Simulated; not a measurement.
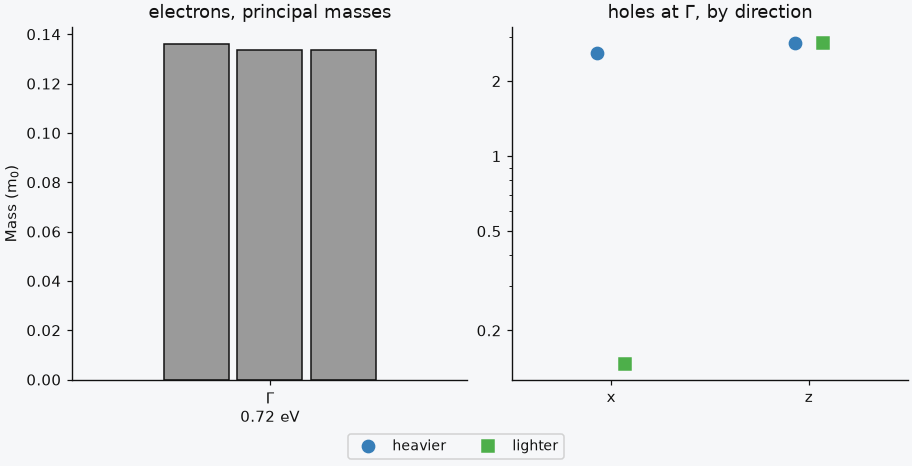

Effective masses at the band extrema of wurtzite ZnO, space group P6_3mc (No. 186), 4 atoms in the cell, in a cell relaxed beforehand (a = 3.230 Å, c = 5.214 Å (hexagonal axes)), in units of the free-electron mass, from finite differences of the levels. Left, the three principal masses of each conduction valley, with its energy above the valence top; right, the masses of the bands that meet at the valence top.

Method: PBEsol, all-electron LAPW, no spin polarisation, no spin-orbit coupling, 8×8×4 k mesh, fixed occupations.

What are the masses of the lowest valley?

Answer. It lies at Γ, 0.72 eV above the valence top, and is isotropic within 3 % with m* = 0.134.

How do the hole masses depend on direction?

Answer. Along x (in the plane) 2.59 and 0.147; along z (along c) 2.84 and 2.84.

Not shown: a further valence band at Γ, 0.094 eV under the top.

LDA, GGA and most meta-GGA functionals understate gaps. Without spin-orbit coupling the bands that meet at the top aren't the heavy and light holes of experiment. An understated gap makes light masses too light.

Time and hardware: the run behind this (4 atoms in its input) took 15 s (wall time) on one thread of Intel Xeon 6975P-C (Granite Rapids), with a peak memory of 0.38 GiB. The host was shared, so the time is rough. The program was a development build.
